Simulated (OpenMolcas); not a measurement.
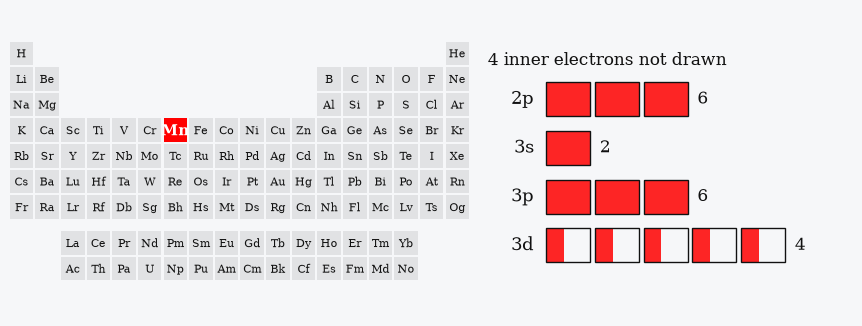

Left, the place of manganese in the periodic table; right, the outer shells of the leading configuration of the lowest level: a box for each of the 2l + 1 orbitals, shaded by the share of the shell that is filled, with the electron count at the right.

## Multiconfigurational calculation: Mn³⁺ (part 1 of 2)

- system: Mn³⁺, among 6 point charges of −2 e at 2.16 Å, octahedron (Oh), whose field is part of the energies.
- method: state-averaged CASSCF, active space 4 electrons in the shell 3d, basis ANO-RCC-VDZP, DKH2 scalar Hamiltonian, spin-orbit coupling by RASSI with atomic mean-field integrals (OpenMolcas)

The input:
```
&GATEWAY
Coord
1

Mn 0.0 0.0 0.0
Basis=ANO-RCC-VDZP
Group=XYZ
NoMove
AngMom=0.0 0.0 0.0
AMFI
XField
3 Angstrom 0
2.160000 0.000000 0.000000 -2.000000
0.000000 2.160000 0.000000 -2.000000
0.000000 0.000000 2.160000 -2.000000
&SEWARD
&RASSCF
FileOrb=start.orb
Symmetry=1
Spin=5
nActEl=4 0 0
Inactive=3 6
Ras2=5 0
CIRoot=5 5 1
SDav=5
CIMx=300
Iter=120 100
PrWF=0.3
OrbListing=Nothing
MaxOrb=0
>>> COPY $Project.JobIph JOB001
&RASSCF
FileOrb=start.orb
Symmetry=1
Spin=3
nActEl=4 0 0
Inactive=3 6
Ras2=5 0
CIRoot=45 45 1
SDav=45
CIMx=300
Iter=120 100
PrWF=0.3
OrbListing=Nothing
MaxOrb=0
>>> COPY $Project.JobIph JOB002
&RASSCF
FileOrb=start.orb
Symmetry=1
Spin=1
nActEl=4 0 0
Inactive=3 6
Ras2=5 0
CIRoot=50 50 1
SDav=50
CIMx=300
Iter=120 100
PrWF=0.3
OrbListing=Nothing
MaxOrb=0
>>> COPY $Project.JobIph JOB003
&RASSI
NrOfJobIphs=3 5 45 50
1 2 3 4 5
1 2 3 4 5 6 7 8 9 10 11 12 13 14 15 16 17 18 19 20 21 22 23 24 25 26 27
28 29 30 31 32 33 34 35 36 37 38 39 40 41 42 43 44 45
1 2 3 4 5 6 7 8 9 10 11 12 13 14 15 16 17 18 19 20 21 22 23 24 25 26 27
28 29 30 31 32 33 34 35 36 37 38 39 40 41 42 43 44 45 46 47 48 49 50
IphNames
JOB001
JOB002
JOB003
EJob
SpinOrbit
DIPRint=1.0
SOCoupling=1000.0
Subsets=2
Property=9
'ANGMOM' 1 'ANGMOM' 2 'ANGMOM' 3 'MLTPL  1' 1 'MLTPL  1' 2 'MLTPL  1' 3
'AMFI' 1 'AMFI' 2 'AMFI' 3
SOProperty=3
'ANGMOM' 1 'ANGMOM' 2 'ANGMOM' 3
```

The file start.orb holds starting orbitals from an earlier step. A driver script formed the levels outside the program, from RASSI's spin-orbit matrix and the active-space energies, averaged over the components of each term or state.

Command:
```bash
OMP_NUM_THREADS=1 MOLCAS_MEM=1689 MOLCAS_PROJECT=a pymolcas a.inp > a.log  # once for each step of the input, in one work folder
```

Output (extracts):
```
--- SEWARD ---
Basis set label: MN.ANO-RCC...5S4P2D1F.

      Electronic valence basis set:
      ------------------
      Associated Effective Charge  25.000000 au
      Associated Actual Charge     25.000000 au
      Nuclear Model: Point charge

      Shell  nPrim  nBasis  Cartesian Spherical Contaminant
         s      21       5        X
         p      15       4        X
         d      10       2                 X
         f       6       1                 X
                  Relativistic Douglas-Kroll-Hess integrals:
                    - DKH order of Hamiltonian: 2
                    - DKH order of Properties : 0
                  Atomic mean-field integrals
--- RASSCF ---
Wave function specifications:
      -----------------------------

      Number of closed shell electrons          18
      Number of electrons in active shells       4
      Max number of holes in RAS1 space          0
      Max nr of electrons in RAS3 space          0
      Number of inactive orbitals                9
      Number of active orbitals                  5
      Number of secondary orbitals              20
      Spin quantum number                      2.0
      State symmetry                             1
Orbital specifications:
      -----------------------

      Symmetry species                           1   2
                                                ag  au
      Frozen orbitals                            0   0
      Inactive orbitals                          3   6
      Active orbitals                            5   0
      RAS1 orbitals                              0   0
      RAS2 orbitals                              5   0
      RAS3 orbitals                              0   0
      Secondary orbitals                         7  13
      Deleted orbitals                           0   0
      Number of basis functions                 15  19
      Number of CSFs                             5
      Number of root(s) required                 5
      Iter CI   SX   CI       RASSCF       Energy    max ROT     max BLB   max BLB  Level Ln srch  Step   QN
          iter iter root      energy       change     param      element    value   shift minimum  type update
 Nr of preliminary CI iterations:   1
      Total energies have been shifted. Add                -1000.00 au
        1   1    5    0  -164.04315189    0.00E+00  -1.82E-01*   5  11 2 -3.32E-01*  0.00   0.00    SX    NO
        2   1    5    0  -164.19625270   -1.53E-01*  6.14E-02    6  12 2  2.31E-01*  0.25   0.00    SX    NO
        3   1    5    0  -164.21905422   -2.28E-02*  3.04E-02    6  12 2 -7.35E-02*  0.13   0.00    SX    NO
        4   1    5    0  -164.22252444   -3.47E-03*  1.45E-02    6  12 2  3.96E-02*  0.18   0.00    SX    NO
        5   1    5    0  -164.22340624   -8.82E-04* -4.64E-03    6  12 2 -1.84E-02*  0.15   0.68    QN   YES
        6   1    4    0  -164.22366146   -2.55E-04*  5.95E-05    6  12 2 -2.16E-04*  0.16   1.01    QN   YES
        7   1    3    0  -164.22366150   -3.95E-08* -1.30E-06    5   8 2 -5.43E-06   0.16   1.01    QN   YES
        8   1    2    0  -164.22366150   -2.84E-11  -1.77E-07    5   8 2 -9.75E-07   0.16   1.18    QN   YES
      Convergence after  8 iterations
        9   1    2    0  -164.22366150    6.82E-13  -1.77E-07    6  12 2 -2.20E-08   0.16   1.18    QN   YES
      Natural orbitals and occupation numbers for root  1
      sym 1:   1.000000   1.000000   1.000000   1.000000   0.000000
      Natural orbitals and occupation numbers for root  2
      sym 1:   1.000000   1.000000  -0.000000   1.000000   1.000000
      Natural orbitals and occupation numbers for root  3
      sym 1:   1.000000   1.000000   1.000000  -0.000000   1.000000
::    RASSCF root number  1 Total energy:  -1164.23035845
::    RASSCF root number  2 Total energy:  -1164.23035845
::    RASSCF root number  3 Total energy:  -1164.21919686
::    RASSCF root number  4 Total energy:  -1164.21919686
::    RASSCF root number  5 Total energy:  -1164.21919686
--- RASSCF ---
Wave function specifications:
      -----------------------------

      Number of closed shell electrons          18
      Number of electrons in active shells       4
      Max number of holes in RAS1 space          0
      Max nr of electrons in RAS3 space          0
      Number of inactive orbitals                9
      Number of active orbitals                  5
      Number of secondary orbitals              20
      Spin quantum number                      1.0
      State symmetry                             1
Orbital specifications:
      -----------------------

      Symmetry species                           1   2
                                                ag  au
      Frozen orbitals                            0   0
      Inactive orbitals                          3   6
      Active orbitals                            5   0
      RAS1 orbitals                              0   0
      RAS2 orbitals                              5   0
      RAS3 orbitals                              0   0
      Secondary orbitals                         7  13
      Deleted orbitals                           0   0
      Number of basis functions                 15  19
      Number of CSFs                            45
      Number of root(s) required                45
      Iter CI   SX   CI       RASSCF       Energy    max ROT     max BLB   max BLB  Level Ln srch  Step   QN
          iter iter root      energy       change     param      element    value   shift minimum  type update
 Nr of preliminary CI iterations:   1
      Total energies have been shifted. Add                -1000.00 au
        1   1    3    0  -164.05945594    0.00E+00   1.69E-02    4  11 1 -1.79E-02*  0.16   0.00    SX    NO
        2   1    5    0  -164.06053192   -1.08E-03* -4.55E-03    6  10 2 -1.91E-02*  0.14   0.00    SX    NO
        3   1    4    0  -164.06066527   -1.33E-04* -2.96E-03    6  10 2  6.43E-03*  0.15   0.00    SX    NO
        4   1    4    0  -164.06069532   -3.00E-05* -1.35E-03    6  10 2 -3.73E-03*  0.14   0.00    SX    NO
        5   1    4    0  -164.06070263   -7.31E-06*  4.66E-04    6  10 2  1.78E-03*  0.14   0.67    QN   YES
        6   1    3    0  -164.06070507   -2.44E-06* -4.10E-06    6   7 2  6.29E-06   0.14   1.00    QN   YES
        7   1    2    0  -164.06070507   -1.46E-10   5.73E-07    6  10 2 -1.84E-06   0.14   1.17    QN   YES
      Convergence after  7 iterations
        8   1    2    0  -164.06070507   -4.09E-12   5.73E-07    3   9 1  3.17E-08   0.14   1.17    QN   YES
      Natural orbitals and occupation numbers for root  1
      sym 1:   1.564511   0.984284   0.287978   1.006069   0.157158
      Natural orbitals and occupation numbers for root  2
      sym 1:   0.987717   1.572882   0.187871   1.001623   0.249907
      Natural orbitals and occupation numbers for root  3
      sym 1:   1.569566   0.986779   0.172557   1.002950   0.268148
::    RASSCF root number  1 Total energy:  -1164.12798493
::    RASSCF root number  2 Total energy:  -1164.12798493
::    RASSCF root number  3 Total energy:  -1164.12798493
::    RASSCF root number  4 Total energy:  -1164.12241517
::    RASSCF root number  5 Total energy:  -1164.12241517
::    RASSCF root number  6 Total energy:  -1164.11696443
::    RASSCF root number  7 Total energy:  -1164.11696443
::    RASSCF root number  8 Total energy:  -1164.11696443
::    RASSCF root number  9 Total energy:  -1164.11677976
::    RASSCF root number 10 Total energy:  -1164.11677976
::    RASSCF root number 11 Total energy:  -1164.11677976
::    RASSCF root number 12 Total energy:  -1164.10691874
::    RASSCF root number 13 Total energy:  -1164.10637872
::    RASSCF root number 14 Total energy:  -1164.10637872
::    RASSCF root number 15 Total energy:  -1164.10637872
::    RASSCF root number 16 Total energy:  -1164.10125118
::    RASSCF root number 17 Total energy:  -1164.10125118
::    RASSCF root number 18 Total energy:  -1164.10125118
::    RASSCF root number 19 Total energy:  -1164.09712421
::    RASSCF root number 20 Total energy:  -1164.09092423
::    RASSCF root number 21 Total energy:  -1164.09092423
::    RASSCF root number 22 Total energy:  -1164.09092423
::    RASSCF root number 23 Total energy:  -1164.09071391
::    RASSCF root number 24 Total energy:  -1164.09071391
::    RASSCF root number 25 Total energy:  -1164.08969817
::    RASSCF root number 26 Total energy:  -1164.08969817
::    RASSCF root number 27 Total energy:  -1164.08969817
::    RASSCF root number 28 Total energy:  -1164.08108230
::    RASSCF root number 29 Total energy:  -1164.08108230
::    RASSCF root number 30 Total energy:  -1164.08108230
--- RASSCF ---
Wave function specifications:
      -----------------------------

      Number of closed shell electrons          18
      Number of electrons in active shells       4
      Max number of holes in RAS1 space          0
      Max nr of electrons in RAS3 space          0
      Number of inactive orbitals                9
      Number of active orbitals                  5
      Number of secondary orbitals              20
      Spin quantum number                      0.0
      State symmetry                             1
Orbital specifications:
      -----------------------

      Symmetry species                           1   2
                                                ag  au
      Frozen orbitals                            0   0
      Inactive orbitals                          3   6
      Active orbitals                            5   0
      RAS1 orbitals                              0   0
      RAS2 orbitals                              5   0
      RAS3 orbitals                              0   0
      Secondary orbitals                         7  13
      Deleted orbitals                           0   0
      Number of basis functions                 15  19
      Number of CSFs                            50
      Number of root(s) required                50
      Iter CI   SX   CI       RASSCF       Energy    max ROT     max BLB   max BLB  Level Ln srch  Step   QN
          iter iter root      energy       change     param      element    value   shift minimum  type update
 Nr of preliminary CI iterations:   1
      Total energies have been shifted. Add                -1000.00 au
        1   1    3    0  -163.97985344    0.00E+00   8.32E-03    5  12 1 -8.82E-03*  0.14   0.00    SX    NO
        2   1    4    0  -163.98012185   -2.68E-04*  2.37E-03    5  11 2 -9.36E-03*  0.13   0.00    SX    NO
        3   1    4    0  -163.98015687   -3.50E-05*  1.53E-03    5  11 2  3.26E-03*  0.14   0.00    SX    NO
        4   1    4    0  -163.98016506   -8.18E-06*  7.21E-04    5  11 2 -1.91E-03*  0.13   0.00    SX    NO
        5   1    4    0  -163.98016713   -2.08E-06*  2.50E-04    5  11 2  9.29E-04*  0.13   0.66    QN   YES
        6   1    3    0  -163.98016786   -7.27E-07* -1.65E-06    5  11 2 -3.31E-06   0.13   1.00    QN   YES
        7   1    2    0  -163.98016786   -3.23E-11   2.58E-07    5  11 2 -8.42E-07   0.13   1.16    QN   YES
      Convergence after  7 iterations
        8   1    2    0  -163.98016786   -2.27E-13   2.58E-07    5  11 2  2.19E-08   0.13   1.16    QN   YES
      Natural orbitals and occupation numbers for root  1
      sym 1:   1.024426   1.420222   0.326865   0.964078   0.264409
      Natural orbitals and occupation numbers for root  2
      sym 1:   1.308406   0.852262   0.264409   1.248057   0.326865
      Natural orbitals and occupation numbers for root  3
      sym 1:   1.328782   1.608738   0.169341   0.695324   0.197815
::    RASSCF root number  1 Total energy:  -1164.07523491
::    RASSCF root number  2 Total energy:  -1164.07523491
::    RASSCF root number  3 Total energy:  -1164.07523201
::    RASSCF root number  4 Total energy:  -1164.07523201
::    RASSCF root number  5 Total energy:  -1164.07523201
::    RASSCF root number  6 Total energy:  -1164.06947896
::    RASSCF root number  7 Total energy:  -1164.06627209
::    RASSCF root number  8 Total energy:  -1164.06627209
::    RASSCF root number  9 Total energy:  -1164.06627209
::    RASSCF root number 10 Total energy:  -1164.06554842
::    RASSCF root number 11 Total energy:  -1164.06429001
::    RASSCF root number 12 Total energy:  -1164.06429001
::    RASSCF root number 13 Total energy:  -1164.06429001
::    RASSCF root number 14 Total energy:  -1164.05764318
::    RASSCF root number 15 Total energy:  -1164.05764318
::    RASSCF root number 16 Total energy:  -1164.05764318
::    RASSCF root number 17 Total energy:  -1164.05261370
::    RASSCF root number 18 Total energy:  -1164.05261370
::    RASSCF root number 19 Total energy:  -1164.04356864
::    RASSCF root number 20 Total energy:  -1164.04356864
::    RASSCF root number 21 Total energy:  -1164.04356864
::    RASSCF root number 22 Total energy:  -1164.04176649
::    RASSCF root number 23 Total energy:  -1164.02270108
::    RASSCF root number 24 Total energy:  -1164.02270108
::    RASSCF root number 25 Total energy:  -1164.02086803
::    RASSCF root number 26 Total energy:  -1164.00870574
::    RASSCF root number 27 Total energy:  -1164.00870574
::    RASSCF root number 28 Total energy:  -1164.00870574
::    RASSCF root number 29 Total energy:  -1163.98243936
::    RASSCF root number 30 Total energy:  -1163.98243936
```

(Continued in part 2.) Outcome of the run: converged.

The OpenMolcas run behind this took 19 s of wall time on one thread of Arm Neoverse V2. The host was shared, so the time is rough.
